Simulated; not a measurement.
# RbS3Br (model structure): convergence and level of theory in optics, part 2 of 2

Aim: to see which settings the spectrum of RbS3Br (model structure) depends on, and what each costs. The cell was made here by substitution or stacking, whether or not such a phase is known. It was built so: All Cl replaced by Br and O replaced by S in the R3m structure of RbClO3.

DFT, PBE, plane-wave PAW, default files, scalar-relativistic, independent-particle optical response without local fields.

So far, electronic dielectric constant ε∞, mean over x, y and z (by symmetry where fewer were run): step 3 (spectrum) 4.67.

## Step 7: Cutoff, 300 eV

The plane-wave cutoff bounds the basis of the wave functions.

input.yaml

```yaml
crystal:
  lattice:
    - [3.7872181597, 2.186551424, 3.5377967578]
    - [-3.7872181597, 2.186551424, 3.5377967578]
    - [0.0, -4.373102848, 3.5377967578]
  atoms:
    - { symbol: Rb, position: [0.0515166263, 0.0515166263, 0.0515166263] }
    - { symbol: Br, position: [0.3671060208, 0.3671060208, 0.3671060208] }
    - { symbol: S, position: [-0.0651683147, 0.6538228338, 0.6538228338] }
    - { symbol: S, position: [0.6538228338, 0.6538228338, -0.0651683147] }
    - { symbol: S, position: [0.6538228338, -0.0651683147, 0.6538228338] }
kpoints:
  mp_grid: { grid: [4, 4, 4] }
scf:
  occupations: { method: fixed }
hamiltonian:
  xc: pbe
  pseudopotentials: { kind: paw }
basis:
  ecutwfc: 300
output:
  optics:
    e_range: [0, 30]
    de: 0.05
    sigma: 0.1
    nscf_kmesh: { grid: [6, 6, 6] }
    bands: auto
```

Command:

```console
> dft run input.yaml --threads 2 --pin off --max-ram 5120MiB --backend cpu --events-out ev --progress --plain --runs-dir out
```

Numbers of over 12 decimals in the logs are rounded to 6 here.

Log:

```text
Warning: basis.ecutwfc = 300 eV is below the records' recommended 420 eV, and the density's cutoff is lower with it unless basis.ecutrho_ratio is high enough to keep the records' density cutoff: compare with a run at a higher cutoff
[...]
Crystal: 5 atoms, lattice volume = 175.778 Å³
Basis set: ecut = 300 eV, 2073 PW (Γ)
Bands: 22, of which v1, the nominal top of the filled ones, is band 17 counted from 1 (16 counted from 0)
[...]
k-points: 13 of 64 (time reversal used)
[...]
SCF 1 converged in 10 iterations: F = -8758.182170 eV  dr2 = 6.93e-13
[...]
SCF converged after 10 iterations
Free energy (F): -8758.182170 eV
[...]
Fermi energy:    1.870685 eV
[...]
(head of the table of spectra)
# eps_inf(xx yy zz) = 5.519966 5.519966 2.970212
# eps_inf_bands = all
# eps_inf_summed_bands(xx yy zz) = 5.513104 5.513104 2.961474
# eps_inf_completed(xx yy zz) = 5.519966 5.519966 2.970212
# k_sum = mesh_cells
# eps2_relative_error = 0.0009
# eps_inf_relative_error = 0.0037
# f_sum_n_eff(xx yy zz) = 29.920327 29.920327 29.400266 of n_electrons = 34.000000
# f_sum_n_eff_momentum_only(xx yy zz) = 36.150587 36.150587 35.560325
# n_bands = 89
# n_bands_set_by = photon_energy
# valid_up_to_ev = 27.955791
# evaluated_top_ev = 55.800000
# all_electron_strengths = true
# band_completion = completed
# lanczos_steps = 6
# wanted_up_to_ev = 22.650000
# change_inside_cells = 0.0001 (estimated)
```

The job ended after 22 s (2 threads of AMD EPYC 9R45, shared host; peak memory 1.2 GiB).

Read-outs, printed or worked out from the files:

| Quantity | Value |
| --- | --- |
| electronic dielectric constant ε∞, mean over x, y and z (by symmetry where fewer were run) | 4.670 |
| absorption onset, first axis (α over 10⁴ cm⁻¹, or the direct gap if that lies higher) | 1.694 eV |
| main peak of Im epsilon, first axis | 5.603 eV |
| centre of weight of the strongest loss peak in the window | 20.18 eV |
| photocurrent from vertical transitions in a film 500 nm thick on a perfect mirror (two passes), AM1.5G, no front reflection, all carriers collected | 22.15 mA/cm² |
| least direct gap on the mesh | 1.637 eV |
| spectra valid up to | 27.96 eV |
| program's estimate of the k-sum error in Im epsilon | 0.09 % |
| electrons in the f-sum | 29.92 |

The runs together, line E ∥ x or y. The Im ε, E ∥ x or y by photon energy; read off at these points:

| photon energy (eV) | base run | cutoff, 300 eV |
| --- | --- | --- |
| 1.0 | 0 | 0 |
| 2.0 | 1.27 | 1.27 |
| 3.0 | 3.29 | 3.36 |
| 3.4 | 11.5 | 11.5 |
| 3.8 | 10.5 | 10.5 |
| 4.0 | 3.15 | 3.19 |
| 5.0 | 0.0337 | 0.0323 |
| 5.6 | 14.7 | 14.7 |
| 6.0 | 1.20 | 1.17 |
| 6.6 | 6.57 | 6.59 |
| 7.0 | 5.09 | 5.09 |
| 7.8 | 8.76 | 8.81 |
| 8.0 | 3.22 | 3.26 |
| 9.0 | 2.06 | 2.03 |
| 10.0 | 1.51 | 1.50 |
| 11.0 | 1.65 | 1.66 |
| 12.0 | 0.944 | 0.936 |
| 13.0 | 1.01 | 1.02 |
| 14.0 | 0.842 | 0.851 |
| 15.0 | 0.561 | 0.563 |
| 16.0 | 0.789 | 0.782 |
| 17.0 | 1.38 | 1.41 |
| 18.0 | 0.816 | 0.829 |
| 19.0 | 0.445 | 0.437 |
| 20.0 | 0.355 | 0.360 |
| 21.0 | 0.273 | 0.270 |
| 22.0 | 0.320 | 0.320 |
| 23.0 | 0.262 | 0.261 |
| 24.0 | 0.207 | 0.204 |
| 25.0 | 0.127 | - |

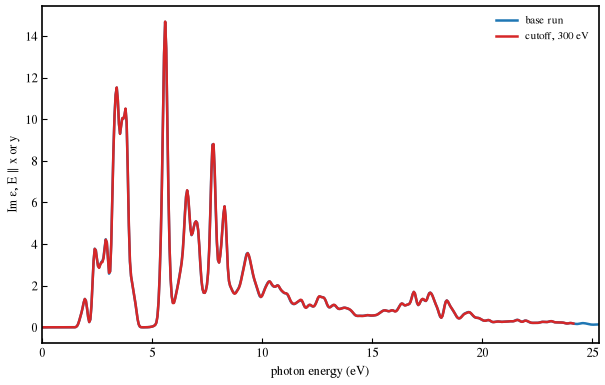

Im ε, E ∥ x or y, plotted against photon energy.

ε∞ stays at 4.67, the least direct gap stays at 1.64 eV, the onset stays at 1.69 eV and the main peak stays at 5.60 eV, in 74 % of the base run's time.

## Step 8: Sum at the mesh points, 5×5×5

How good is the plain sum over mesh points?

Changes to input.yaml since step 7:

```diff
@@ -18,4 +18,2 @@
   pseudopotentials: { kind: paw }
-basis:
-  ecutwfc: 300
 output:
@@ -25,3 +23,4 @@
     sigma: 0.1
-    nscf_kmesh: { grid: [6, 6, 6] }
+    nscf_kmesh: { grid: [5, 5, 5] }
+    kdotp_interpolation: "off"
     bands: auto
```

Log:

```text
[...]
Crystal: 5 atoms, lattice volume = 175.778 Å³
Basis set: ecut = 420 eV, 3431 PW (Γ)
Bands: 22, of which v1, the nominal top of the filled ones, is band 17 counted from 1 (16 counted from 0)
[...]
k-points: 13 of 64 (time reversal used)
[...]
SCF 1 converged in 10 iterations: F = -8758.248836 eV  dr2 = 1.02e-12
[...]
SCF converged after 10 iterations
Free energy (F): -8758.248836 eV
[...]
Fermi energy:    1.871554 eV
[...]
(head of the table of spectra)
# eps_inf(xx yy zz) = 5.523049 5.523049 2.972602
# eps_inf_bands = all
# eps_inf_summed_bands(xx yy zz) = 5.516174 5.516174 2.963861
# eps_inf_completed(xx yy zz) = 5.523049 5.523049 2.972602
# k_sum = mesh_points (output.optics.kdotp_interpolation: off)
# eps_inf_relative_error = 0.0002
# f_sum_n_eff(xx yy zz) = 29.916174 29.916174 29.407543 of n_electrons = 34.000000
# f_sum_n_eff_momentum_only(xx yy zz) = 36.174277 36.174277 35.584524
# n_bands = 89
# n_bands_set_by = photon_energy
# valid_up_to_ev = 28.073476
# evaluated_top_ev = 55.350000
# all_electron_strengths = true
# band_completion = completed
# lanczos_steps = 8
# wanted_up_to_ev = 22.550000
```

Wall time 9.1 s (2 threads); peak memory 0.6 GiB; 17 s of CPU time.

This step gave:

| Item | Value |
| --- | --- |
| electronic dielectric constant ε∞, mean over x, y and z (by symmetry where fewer were run) | 4.673 |
| centre of weight of the strongest loss peak in the window | 20.20 eV |
| least direct gap on the mesh | 1.679 eV |
| spectra valid up to | 28.07 eV |

The sum runs over mesh points 0.23 Å⁻¹ apart with no interpolation, so peaks are partly noise of the mesh and static values carry its error.

The Im ε, E ∥ x or y has structure finer than the step of the table below, so its rows give means over 1 eV, whole bins alone (the curve runs from 0 to 25.3 eV). Peaks (eV: height): base run 3.4: 11.5, 5.6: 14.7, 6.6: 6.57, 7.8: 8.79, 8.3: 5.81, 9.3: 3.57; sum at the mesh points, 5×5×5 3.5: 11.3, 5.6: 14.6, 6.5: 6.72, 7.8: 8.97, 8.3: 5.93, 9.3: 3.76.

The runs together, line E ∥ x or y. The Im ε, E ∥ x or y by photon energy; means over each step:

| photon energy (eV) | base run | sum at the mesh points, 5×5×5 |
| --- | --- | --- |
| 1 | 1.1e-4 | 1.1e-4 |
| 2 | 1.21 | 1.20 |
| 3 | 5.42 | 5.40 |
| 4 | 5.01 | 5.04 |
| 5 | 1.04 | 1.04 |
| 6 | 4.94 | 4.93 |
| 7 | 4.13 | 4.14 |
| 8 | 4.90 | 4.92 |
| 9 | 2.42 | 2.41 |
| 10 | 2.00 | 1.99 |
| 11 | 1.63 | 1.61 |
| 12 | 1.12 | 1.14 |
| 13 | 1.18 | 1.18 |
| 14 | 0.769 | 0.765 |
| 15 | 0.605 | 0.619 |
| 16 | 0.886 | 0.875 |
| 17 | 1.28 | 1.28 |
| 18 | 1.12 | 1.12 |
| 19 | 0.675 | 0.684 |
| 20 | 0.398 | 0.392 |
| 21 | 0.278 | 0.271 |
| 22 | 0.276 | 0.278 |
| 23 | 0.254 | 0.254 |
| 24 | 0.194 | 0.197 |

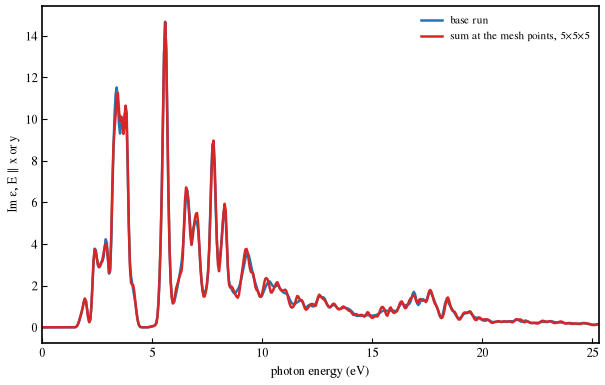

Im ε, E ∥ x or y against photon energy.

ε∞ stays at 4.67, the least direct gap goes from 1.64 to 1.68 eV and the centre of weight of the strongest loss peak stays at 20.2 eV, in 31 % of the base run's time.

## Step 9: Runs side by side

Missteps, static runs and runs along another axis are left out of this table.

Times are for 2 threads of AMD EPYC 9R45, shared host. The series side by side:

| no. | run | least direct gap on the mesh (eV) | electronic dielectric constant ε∞, mean over x, y and z (by symmetry where fewer were run) | centre of weight of the strongest loss peak in the window (eV) | time | memory (GiB) |
| --- | --- | --- | --- | --- | --- | --- |
| 1 | spectrum | 1.636 | 4.673 | 20.19 | 29 s | 1.3 |
| 2 | volume, -4 % | 1.706 | 4.717 | 20.47 | 29 s | 1.3 |
| 3 | norm-conserving files | 1.619 | 4.688 | 20.25 | 53 s | 1.8 |
| 4 | cutoff, 300 eV | 1.637 | 4.670 | 20.18 | 22 s | 1.2 |
| 5 | sum at the mesh points, 5×5×5 (k not converged) | 1.679 | 4.673 | 20.20 | 9.1 s | 0.60 |

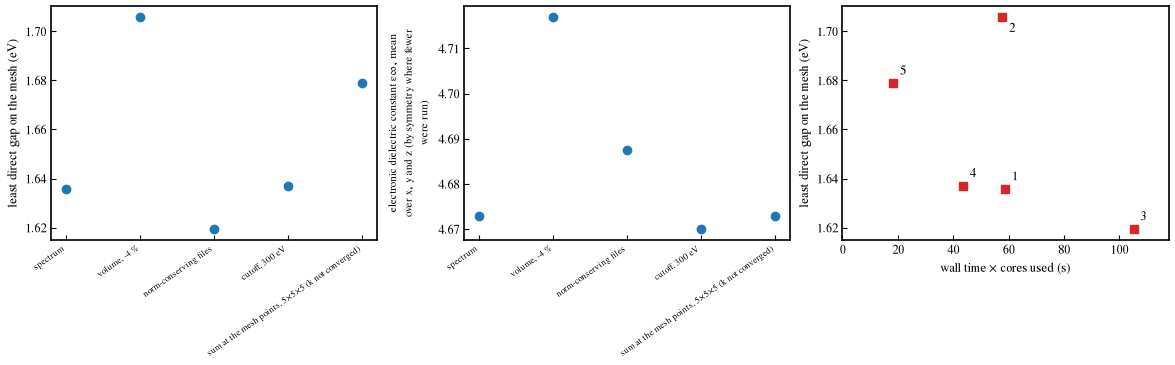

The series as plots; the last panel sets the first result against cost, with the runs numbered as in the table.

## Step 10: What came out

| Quantity | Value |
| --- | --- |
| electronic dielectric constant ε∞, mean over x, y and z (by symmetry where fewer were run) (independent particles) | 4.67 |
| absorption onset, first axis (α over 10⁴ cm⁻¹, or the direct gap if that lies higher) | 1.69 eV |
| main peak of Im epsilon, first axis | 5.60 eV |
| centre of weight of the strongest loss peak in the window, first axis | 20.2 eV |
| photocurrent from vertical transitions in a film 500 nm thick on a perfect mirror (two passes), AM1.5G, no front reflection, all carriers collected | 22.2 mA/cm² |

ε∞ changes by under 1 % in “volume, -4 %”, “norm-conserving files”, “cutoff, 300 eV” and “sum at the mesh points, 5×5×5”. The absorption coefficient passes 10⁴ cm⁻¹ at 1.69 eV, inside the visible range. Across the runs of step 9 the least direct gap on the mesh runs from 1.62 eV (norm-conserving files) to 1.71 eV (volume, -4 %), while the wall time spans a factor of 5.8. Excitons and phonon-assisted transitions are missing, and so are local fields; PBE gaps are as a rule too small, which pulls the onset down and ε∞ up. In the base run ε includes the program's bounded estimate of what the bands above those summed add.

[Logs are printed without paths, hosts, clocks, repeated set-up lines and the standing remarks that a program may print on its own settings, such as how far it seeks lower states.]

[Hosts, paths, dates, database ids (printed as entryN), source tags and the programs' standing remarks are cut or masked in the printed files.]
